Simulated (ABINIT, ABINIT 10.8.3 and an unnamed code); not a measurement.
## TlCl (Pm-3m): one GW calculation in two programs

At matched settings, how closely do two programs agree for TlCl (Pm-3m)?

Method: PBE and many-body steps on it, plane waves, in ABINIT 10.8.3 and the unnamed code.

The database entry behind the starting cell differs from later determinations by our own check (0.1 to 0.3 % short, probably kX units), so it need not match the best structure at ambient conditions.

## 1. The structure

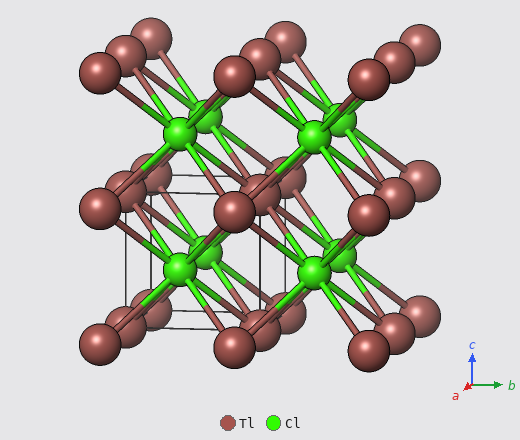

The starting structure, seen slightly off an axis (thallium brown, chlorine green). 2×2×2 cells are drawn. Some periodic images of atoms are drawn too.

The cell and positions come from the Crystallography Open Database and are kept as given unless a step says otherwise. Spin-orbit coupling is left out unless a step names it.

## 2. Empty states on the mesh, 4×4×4 mesh, 190 bands

This step: ABINIT 10.8.3; DFT, PBE, plane waves, norm-conserving pseudopotentials.

The sums over transitions need many empty states on a uniform mesh; this step solves for them.

run.abi

```
acell 3*1.0 Angstrom
rprim 
  3.834000000000 0.000000000000 0.000000000000
  0.000000000000 3.834000000000 0.000000000000
  0.000000000000 0.000000000000 3.834000000000
ntypat 2
znucl 81 17
natom 2
typat 1 2
xred 
  0.000000000000 0.000000000000 0.000000000000
  0.500000000000 0.500000000000 0.500000000000
pp_dirpath "pseudos"
pseudos "Tl.upf, Cl.upf"
ecut 34
ngkpt 4 4 4
nshiftk 1
shiftk 0 0 0
kptopt 1
chksymbreak 0
irdden 1
istwfk *1
nband 190
prtvol 0
optdriver 6
gwr_task "HDIAGO"
paral_kgb 0
occopt 1
indata_prefix "in"
outdata_prefix "out"
tmpdata_prefix "tmp"
```

On the command line:

```bash
> OMP_NUM_THREADS=1 mpirun -n 4 abinit run.abi > log
```

Numbers of over 12 decimals in the logs are rounded to 6 here.

Output:

```text
.Version 10.8.3 of ABINIT. v10.8.2 released Aug 2026.

 Symmetries : space group Pm -3 m (#221); Bravais cP (primitive cubic)
[... echo of the input left out ...]
== DATASET  1 ==================================================================
-   mpi_nproc: 4, omp_nthreads: 1 (-1 if OMP is not activated)

--- !DatasetInfo
iteration_state: {dtset: 1, }
dimensions: {natom: 2, nkpt: 10, mband: 190, nsppol: 1, nspinor: 1, nspden: 1, mpw: 3695, }
cutoff_energies: {ecut:  34.0, pawecutdg:  -1.0, }
[...]
Direct band gap semiconductor
 Fundamental gap:     2.082 (eV)
   VBM:     4.127 (eV) at k: [ 5.0000E-01,  0.0000E+00,  0.0000E+00]
   CBM:     6.209 (eV) at k: [ 5.0000E-01,  0.0000E+00,  0.0000E+00]
 Direct gap:         2.082 (eV) at k: [ 5.0000E-01,  0.0000E+00,  0.0000E+00]

== END DATASET(S) ==============================================================
================================================================================

 -outvars: echo values of variables after computation  --------
           etotal      0.0000000000E+00
            nband         190
             nkpt          10
          spgroup         221
 [... the other variables as echoed above ...]

 Calculation completed.
```

This step gave:

```yaml
gap: 2.082 eV
k_of_the_valence_top: 0.5, 0, 0
k_of_the_conduction_bottom: 0.5, 0, 0
least_direct_gap: 2.082 eV
k_points_computed: 10
lowest_point_of_the_top_converged_band_above_the_valence_top: 111.2298 eV
```

On this mesh the gap is 2.082 eV.

The density comes from a self-consistent run that is not shown.

## 3. Screening, 4×4×4 mesh, 82 bands, screening to 141.5 eV

The RPA dielectric matrix is built and inverted for each q.

This step: RPA screening on PBE, plane waves, norm-conserving pseudopotentials.

run.abi: that of step 2 with these lines changed.

```diff
@@ -20,10 +20,11 @@
 chksymbreak 0
-irdden 1
 istwfk *1
-nband 190
-prtvol 0
-optdriver 6
-gwr_task "HDIAGO"
-paral_kgb 0
 occopt 1
+irdwfk 1
+optdriver 3
+nband 82
+ecuteps 5.2
+inclvkb 2
+awtr 1
+symchi 1
 indata_prefix "in"
```

Output:

```text
.Version 10.8.3 of ABINIT. v10.8.2 released Aug 2026.

 Symmetries : space group Pm -3 m (#221); Bravais cP (primitive cubic)
[... echo of the input left out ...]
== DATASET  1 ==================================================================
-   mpi_nproc: 4, omp_nthreads: 1 (-1 if OMP is not activated)

--- !DatasetInfo
iteration_state: {dtset: 1, }
dimensions: {natom: 2, nkpt: 10, mband: 82, nsppol: 1, nspinor: 1, nspden: 1, mpw: 3695, }
cutoff_energies: {ecut:  34.0, pawecutdg:  -1.0, }
electrons: {nelect:   2.80000000E+01, charge:   0.00000000E+00, occopt:   1.00000000E+00, tsmear:   1.00000000E-02, }

 SCREENING: Calculation of the susceptibility and dielectric matrices

 Based on a program developped by R.W. Godby, V. Olevano, G. Onida, and L. Reining.
 Incorporated in ABINIT by V. Olevano, G.-M. Rignanese, and M. Torrent.
.Using double precision arithmetic ; gwpc =  8

[... cell and pseudopotentials left out ...]
--------------------------------------------------------------------------------

 ==== K-mesh for the wavefunctions ====
 Number of points in the irreducible wedge :    10
[... list of points left out ...]
 Together with 48 symmetry operations and time-reversal symmetry
 yields    64 points in the full Brillouin Zone.

 ==== Q-mesh for the screening function ====
 Number of points in the irreducible wedge :    10
[... list of points left out ...]
 Together with 48 symmetry operations and time-reversal symmetry
 yields    64 points in the full Brillouin Zone.

 setmesh: FFT mesh size selected  =    27x   27x   27
          total number of points  =        19683

 vcoul_init : cutoff-mode = AUXILIARY_FUNCTION
 q-points for optical limit:   1
     1)      0.000010    0.000020    0.000030

- screening: taking advantage of time-reversal symmetry
- Maximum band index for partially occupied states nbvw = 14
- Remaining bands to be divided among processors   nbcw = 68
- Number of bands treated by each node ~17

 Number of electrons calculated from density =   28.0000; Expected =   28.0000
 average of density, n =  0.073622
 r_s =    1.4801
 omega_plasma =   26.1733 [eV]

 calculating chi0 at frequencies [eV] :
  1    0.000000E+00    0.000000E+00
  2    0.000000E+00    2.617328E+01

--------------------------------------------------------------------------------
  q-point number  1        q = ( 0.000000, 0.000000, 0.000000) [r.l.u.]
--------------------------------------------------------------------------------
[... chi0 elements left out ...]
 For q-point:  0.000010 0.000020 0.000030
  dielectric constant =   5.5092
  dielectric constant without local fields =   6.4495

  Average fulfillment of the sum rule on Im[epsilon] for q-point    1 :     61.50  [%]
[... wings left out ...]
  q-point number  2        q = ( 0.250000, 0.000000, 0.000000) [r.l.u.]
--------------------------------------------------------------------------------
[... chi0 elements left out ...]
  Average fulfillment of the sum rule on Im[epsilon] for q-point    2 :     78.46  [%]

 [... 8 further q-points ...]
```

Numbers from this step:

| Item | Value |
| --- | --- |
| ε∞ with local fields, on this mesh, along the program's q direction | 5.509 |
| the same without local fields | 6.449 |
| plasma frequency | 26.17 eV |
| plane waves in the screening matrix | 203 |

Local fields lower ε∞ by 15 %. On a Γ-centred mesh this coarse the value itself is usually too large, while a short band sum pulls it down.

## 4. ABINIT, norm-conserving, Godby-Needs plasmon pole

The self-energy is evaluated for the states that the input lists, and the levels follow from it, in one-shot runs by the linearised quasiparticle equation.

This step: G0W0 on PBE, plane waves, norm-conserving pseudopotentials.

run.abi: that of step 3 with these lines changed.

```diff
@@ -23,8 +23,17 @@
 irdwfk 1
-optdriver 3
+optdriver 4
 nband 82
+gwcalctyp 0
+ecutsigx 34
+symsigma 1
+nkptgw 2
+kptgw 
+  0.5000000000 0.0000000000 0.0000000000
+  0.0000000000 0.0000000000 0.0000000000
+bdgw 
+  12 17
+  12 16
 ecuteps 5.2
-inclvkb 2
-awtr 1
-symchi 1
+irdscr 1
+ppmodel 1
 indata_prefix "in"
```

Output:

```text
.Version 10.8.3 of ABINIT. v10.8.2 released Aug 2026.

 Symmetries : space group Pm -3 m (#221); Bravais cP (primitive cubic)
[... echo of the input left out ...]
== DATASET  1 ==================================================================
-   mpi_nproc: 4, omp_nthreads: 1 (-1 if OMP is not activated)

--- !DatasetInfo
iteration_state: {dtset: 1, }
dimensions: {natom: 2, nkpt: 10, mband: 82, nsppol: 1, nspinor: 1, nspden: 1, mpw: 3695, }
cutoff_energies: {ecut:  34.0, pawecutdg:  -1.0, }
electrons: {nelect:   2.80000000E+01, charge:   0.00000000E+00, occopt:   1.00000000E+00, tsmear:   1.00000000E-02, }

 SIGMA: Calculation of the GW corrections

 Based on a program developped by R.W. Godby, V. Olevano, G. Onida, and L. Reining.
 Incorporated in ABINIT by V. Olevano, G.-M. Rignanese, and M. Torrent.
.Using double precision arithmetic ; gwpc =  8

[... cell and pseudopotentials left out ...]
--------------------------------------------------------------------------------

 ==== K-mesh for the wavefunctions ====
 Number of points in the irreducible wedge :    10
[... list of points left out ...]
 Together with 48 symmetry operations and time-reversal symmetry
 yields    64 points in the full Brillouin Zone.

 ==== Q-mesh for screening function ====
 Number of points in the irreducible wedge :    10
[... list of points left out ...]
 Together with 48 symmetry operations and time-reversal symmetry
 yields    64 points in the full Brillouin Zone.

 vcoul_init : cutoff-mode = AUXILIARY_FUNCTION
 q-points for optical limit:   1
     1)      0.000010    0.000020    0.000030
 setmesh: FFT mesh size selected  =    40x   40x   40
          total number of points  =        64000

 Number of electrons calculated from density =   28.0000; Expected =   28.0000
 average of density, n =  0.073622
 r_s =    1.4801
 omega_plasma =   26.1733 [eV]

 === KS Band Gaps ===
  >>>> For spin  1
   Minimum direct gap =   2.0816 [eV], located at k-point      :   0.5000  0.0000  0.0000
   Fundamental gap    =   2.0816 [eV], Top of valence bands at :   0.5000  0.0000  0.0000
                                       Bottom of conduction at :   0.5000  0.0000  0.0000
 SIGMA fundamental parameters:
 PLASMON POLE MODEL  1
 number of plane-waves for SigmaX                 3695
 number of plane-waves for SigmaC and W            203
 number of plane-waves for wavefunctions          3695
 number of bands                                    82
 number of independent spin polarizations            1
 number of spinorial components                      1
 number of k-points in IBZ                          10
 number of q-points in IBZ                          10
 number of symmetry operations                      48
 number of k-points in BZ                           64
 number of q-points in BZ                           64
 number of frequencies for dSigma/dE                 9
 frequency step for dSigma/dE [eV]                0.25
 number of omega for Sigma on real axis              0
 max omega for Sigma on real axis  [eV]           0.00
 zcut for avoiding poles [eV]                     0.10

 EPSILON^-1 parameters (SCR file):
 dimension of the eps^-1 matrix on file            203
 dimension of the eps^-1 matrix used               203
 number of plane-waves for wavefunctions          3695
 number of bands                                    82
 number of q-points in IBZ                          10
 number of frequencies                               2
 number of real frequencies                          1
 number of imag frequencies                          1

 matrix elements of self-energy operator (all in [eV])

 Perturbative Calculation

--- !SelfEnergy_ee
iteration_state: {dtset: 1, }
kpoint     : [   0.500,    0.000,    0.000, ]
spin       : 1
KS_gap     :    2.082
QP_gap     :    3.224
Delta_QP_KS:    1.142
data: !SigmaeeData |
     Band     E0 <VxcDFT>   SigX SigC(E0)      Z dSigC/dE  Sig(E)    E-E0       E
       12   3.031 -14.475 -18.756   3.091   0.779  -0.283 -15.402  -0.927   2.104
       13   3.031 -14.475 -18.756   3.091   0.779  -0.283 -15.402  -0.927   2.104
       14   4.127 -14.751 -17.532   1.825   0.798  -0.253 -15.514  -0.763   3.365
       15   6.209  -9.276  -5.793  -3.028   0.834  -0.200  -8.897   0.379   6.588
       16  10.684 -10.266  -5.606  -3.672   0.827  -0.210  -9.449   0.817  11.500
       17  10.684 -10.266  -5.606  -3.672   0.827  -0.210  -9.449   0.817  11.500

--- !SelfEnergy_ee
iteration_state: {dtset: 1, }
kpoint     : [   0.000,    0.000,    0.000, ]
spin       : 1
KS_gap     :    9.325
QP_gap     :   10.729
Delta_QP_KS:    1.403
data: !SigmaeeData |
     Band     E0 <VxcDFT>   SigX SigC(E0)      Z dSigC/dE  Sig(E)    E-E0       E
       12   2.600 -13.758 -18.142   3.126   0.779  -0.284 -14.737  -0.980   1.621
       13   2.600 -13.758 -18.142   3.126   0.779  -0.284 -14.737  -0.980   1.621
       14   2.600 -13.758 -18.142   3.126   0.779  -0.284 -14.737  -0.980   1.621
       15  11.926  -8.940  -4.482  -3.947   0.828  -0.207  -8.517   0.423  12.349
       16  11.926  -8.940  -4.482  -3.947   0.828  -0.207  -8.517   0.423  12.349

== END DATASET(S) ==============================================================
================================================================================

 -outvars: echo values of variables after computation  --------
           etotal      0.0000000000E+00
            nband          82
             nkpt          10
          spgroup         221
 [... the other variables as echoed above ...]

 Calculation completed.
```

This step gave:

| Item | Value |
| --- | --- |
| G0W0 gap on the points computed | 3.223 eV |
| starting gap on the mesh | 2.082 eV |
| k of the valence top | 0.5, 0, 0 |
| k of the conduction bottom | 0.5, 0, 0 |
| Z at the valence top | 0.798 |
| Z at the conduction bottom | 0.834 |
| least direct G0W0 gap on the computed points | 3.223 eV |

The gap on the mesh goes from 2.08 eV to 3.22 eV, a correction of +1.14 eV.

## 5. The unnamed code, norm-conserving, Godby-Needs plasmon pole

This step: unnamed code; G0W0 on PBE, plane waves, norm-conserving pseudopotentials.

Now the one-shot GW correction: screening in the RPA, then the self-energy of the levels asked for.

input.yaml

```yaml
crystal:
  lattice:
    - [3.834, 0.0, 0.0]
    - [0.0, 3.834, 0.0]
    - [0.0, 0.0, 3.834]
  atoms:
    - { symbol: Tl, position: [0.0, 0.0, 0.0] }
    - { symbol: Cl, position: [0.5, 0.5, 0.5] }
kpoints:
  mp_grid: { grid: [4, 4, 4] }
hamiltonian:
  xc: pbe
  pseudopotentials: { kind: nc, accuracy: stringent }
scf:
  occupations: { method: fixed }
gw:
  n_empty_bands: 68
  ecut_chi: 141.5
  qp_bands: [v2, c2]
  qp_kpoints: [[0.5, 0.0, 0.0], [0.0, 0.0, 0.0]]
  screening: { model: godby_needs }
  pair_densities: pseudo
  plasmon_pole_fit_frequency: 26.1733
basis:
  ecutwfc: 925.19
```

On the command line:

```bash
> dft run input.yaml --threads 4 --pin off --max-ram 7372MiB --backend cpu --events-out ev --progress --plain --runs-dir out
```

Output:

```text
Warning: basis.ecutwfc = 925.19 eV is below the records' recommended 1230 eV, and the density's cutoff is lower with it unless basis.ecutrho_ratio is high enough to keep the records' density cutoff: compare with a run at a higher cutoff
Engine: dft, aarch64-unknown-linux-gnu
Pseudopotentials: kind: nc
Pseudopotential: Tl, nc, valence charge 21, recommended cutoff 1230 eV (normal), Tl.nc.paw (PseudoDojo's, or run here from an input of PseudoDojo's; its table is named by hamiltonian.pseudopotentials.accuracy)
Pseudopotential: Cl, nc, valence charge 7, recommended cutoff 789.130201 eV (normal), Cl.nc.paw (PseudoDojo's, or run here from an input of PseudoDojo's; its table is named by hamiltonian.pseudopotentials.accuracy)
Functional definition: PBE
  parameter kappa = 0.804
  parameter beta = 0.066725
  exchange = pbe_x(kappa = kappa, mu = beta*pi^2/3)
  correlation = pbe_c(beta = beta)
Crystal: 2 atoms, lattice volume = 56.358 Å³
Basis set: ecut = 925.19 eV, 3695 PW (Γ)
Bands: 18, of which v1, the nominal top of the filled ones, is band 14 counted from 1 (13 counted from 0)
Symmetry: 48 space group operations
Space group: Pm-3m (ITA 221), of the structure as read, at distance tolerance 3.8e-5 Å
k-points: 10 of 64
Non-local potential: Tl, projectors of the file, l = 0: 2, l = 1: 2, l = 2: 2, l = 3: 1
Non-local potential: Cl, projectors of the file, l = 0: 2, l = 1: 2, l = 2: 2
Initial density: superposition of atomic densities (chi_scale 0.1, normalization cell, long waves kept (reshape's long-wave potential 0.00 eV rms))
Initial wavefunctions: pseudopotential atomic-orbital guess
Functional: x = pbe(κ = 0.804, μ = 0.219515), c = pbe(β = 0.066725)
SCF iter   1: F=—  HF=-5648.173176 eV  |F-HF|=—  |Δ(HF+E_count)|=         —  Δρ=5.71e-2  dr2=3.02e0  ethr=3.10e-3  ⟨swp⟩=4.9  Hψ=754  notcnv=0  defer=15
preconditioner: auto → Resta (q_TF=auto, 2.428 Å⁻¹)  ε∞=3.4  [insulator: Δε(μ)=1.199 eV  Ē_g=14.175 eV  n_scr=18 (ndim 8)  ℏωp=22.1 eV  f_vac=0.000  ε∞_Penn≈3.4]
SCF iter   2: F=—  HF=-5647.195062 eV  |F-HF|=—  |Δ(HF+E_count)|=   9.78e-1  Δρ=1.54e-2  dr2=2.25e-1  ethr=3.10e-3  ⟨swp⟩=2.9  Hψ=399  notcnv=0  defer=16
SCF iter   3: F=—  HF=-5647.107586 eV  |F-HF|=—  |Δ(HF+E_count)|=   8.75e-2  Δρ=6.03e-3  dr2=2.21e-2  ethr=8.02e-4  ⟨swp⟩=2.7  Hψ=348  notcnv=0  defer=16
SCF iter   4: F=—  HF=-5647.101173 eV  |F-HF|=—  |Δ(HF+E_count)|=   6.41e-3  Δρ=1.14e-3  dr2=8.96e-4  ethr=7.90e-5  ⟨swp⟩=3.0  Hψ=307  notcnv=0  defer=15
SCF iter   5: F=—  HF=-5647.101354 eV  |F-HF|=—  |Δ(HF+E_count)|=   1.81e-4  Δρ=3.07e-4  dr2=3.83e-5  ethr=3.20e-6  ⟨swp⟩=2.0  Hψ=313  notcnv=0  defer=15
SCF iter   6: F=—  HF=-5647.101401 eV  |F-HF|=—  |Δ(HF+E_count)|=   4.73e-5  Δρ=8.41e-5  dr2=2.01e-6  ethr=1.37e-7  ⟨swp⟩=2.0  Hψ=321  notcnv=0  defer=16
SCF iter   7: F=-5647.101404 eV  HF=-5647.101404 eV  |F-HF|=3.21e-8  |Δ(HF+E_count)|=   3.14e-6  Δρ=1.01e-5  dr2=2.37e-8  ethr=3.57e-10  ⟨swp⟩=7.3  Hψ=1095  notcnv=0
SCF 1 converged in 7 iterations: F = -5647.101404 eV  dr2 = 2.37e-8
NSCF: frozen V_eff on 10 k-points
G₀W₀ screening: q 1/10
[... further progress lines ...]
SCF converged after 7 iterations
Free energy (F): -5647.101404 eV
Harris-Foulkes:  -5647.101404 eV  (|F-HF|=3.21e-8)
Internal energy: -5647.101404 eV  (E = F + TS)
E sigma→0 (E₀):  -5647.101404 eV
Fermi energy:    6.640238 eV
--- Per-component energies (eV) ---
  E_band       = -629.741952
  E_kinetic    = 1599.191538
  E_local      = -5174.847179  (includes V_loc(G=0)·N_el)
  E_nonlocal   = 438.425810
  E_hartree    = 1602.025966
  E_xc         = -1058.367197
  E_vxc        = -696.568233  (∫ρ·V_xc dr)
  E_ewald      = -3053.530343
  E_smearing   = -0.000000  (= −TS)
  E_closure    = -0.000000  (closes the sum)
  Σ components = -5647.101404   (vs F -5647.101404, Δ=0.00e0)
--- Band table (eV; the first three rows and the last of 10) ---
  k-point 0: bands = [... 10 lower, 2.0766, 5.1157, 5.1157, 5.1157, 14.4360, 14.4360, 14.4550, 14.4550]
  k-point 1: bands = [... 10 lower, 1.6119, 5.3231, 5.3231, 5.6217, 11.0752, 13.8163, 13.8163, 14.7980]
  k-point 2: bands = [... 10 lower, 1.1913, 5.5475, 5.5475, 6.6402, 8.7174, 13.1913, 13.1913, 15.3691]
  k-point 9: bands = [... 10 lower, 4.4749, 4.6252, 4.6252, 4.6252, 9.1746, 9.1746, 9.1746, 19.4764]
--- G₀W₀: ω_p = 26.1733 eV, 64 q-points, 68 empty bands' worth ---
  eigenvalues of the whole cell's RPA ε∞ on this k-mesh (on a slab, of 1 + 4πα/V) = 5.5226, 5.5226, 5.5226; static W/v taken at q = 0 is 0.181074
  GN-PPA: 775612/2979811 pairs with Re ω̃² < 0 across q-mesh
  bands read: the sum over 82 bands ends inside a degenerate multiplet in 6 slots, whose members it reads at an even weight; the widest, k=9: bands 82 to 84 (counted from 1) at 1/3 each
    ik  band        ε_KS         Σx   Σc(E_QP)       V_xc       Z   E_QP_lin       E_QP  E_QP is
     0    13      5.1157   -18.2010     3.4545   -13.7543  0.7781     4.1161     4.1235  root
     0    14      5.1157   -18.2010     3.4545   -13.7543  0.7781     4.1161     4.1235  root
     0    15     14.4360    -4.4834    -4.0629    -8.9404  0.8255    14.8327    14.8301  root
     0    16     14.4360    -4.4834    -4.0629    -8.9404  0.8255    14.8327    14.8301  root
     2    13      5.5475   -18.8154     3.4024   -14.4724  0.7783     4.6003     4.6070  root
     2    14      6.6402   -17.5955     2.0527   -14.7500  0.7957     5.8438     5.8474  root
     2    15      8.7174    -5.7961    -3.1269    -9.2783  0.8322     9.0732     9.0726  root
     2    16     13.1913    -5.6085    -3.8634   -10.2673  0.8240    13.9907    13.9867  root
```

Run time: 6.2 s. Hardware: 4 threads; peak memory 0.5 GiB.

This step gave:

| Item | Value |
| --- | --- |
| G0W0 gap on the points computed | 3.225 eV |
| starting gap on the mesh | 2.077 eV |
| Z at the valence top | 0.7957 |
| Z at the conduction bottom | 0.8322 |
| k of the valence top | 0, 0, -0.5 |
| k of the conduction bottom | 0, 0, -0.5 |
| gap by the linearised equation | 3.229 eV |

Against G0W0 in ABINIT (4×4×4 mesh, 82 bands, screening to 141.5 eV, Godby-Needs plasmon pole), the gap moves by +0.002 eV.

(Continued in part 2 of 2.)

[Paths, hosts, dates, memory and timing lines, banners, echoed tables and standing remarks are left out of the program output.]

[Logs are printed without paths, hosts, clocks, repeated set-up lines and the standing remarks that a program may print on its own settings, such as how far it seeks lower states.]

[Runs of the session that timed out or met a known fault of the program may be left out.]

[Hosts, paths, dates, database ids (printed as entryN), source tags and the programs' standing remarks are cut or masked in the printed files.]

[G0W0 gaps are taken among the corrected bands and points alone; a level outside them can change the order at an edge.]

[Where the unnamed code stands beside ABINIT at settings called matched, ABINIT's density can come from a denser mesh and the files from another edition; pairs whose starting gaps differed by over 0.03 eV were left out, so agreement reads better than it is.]
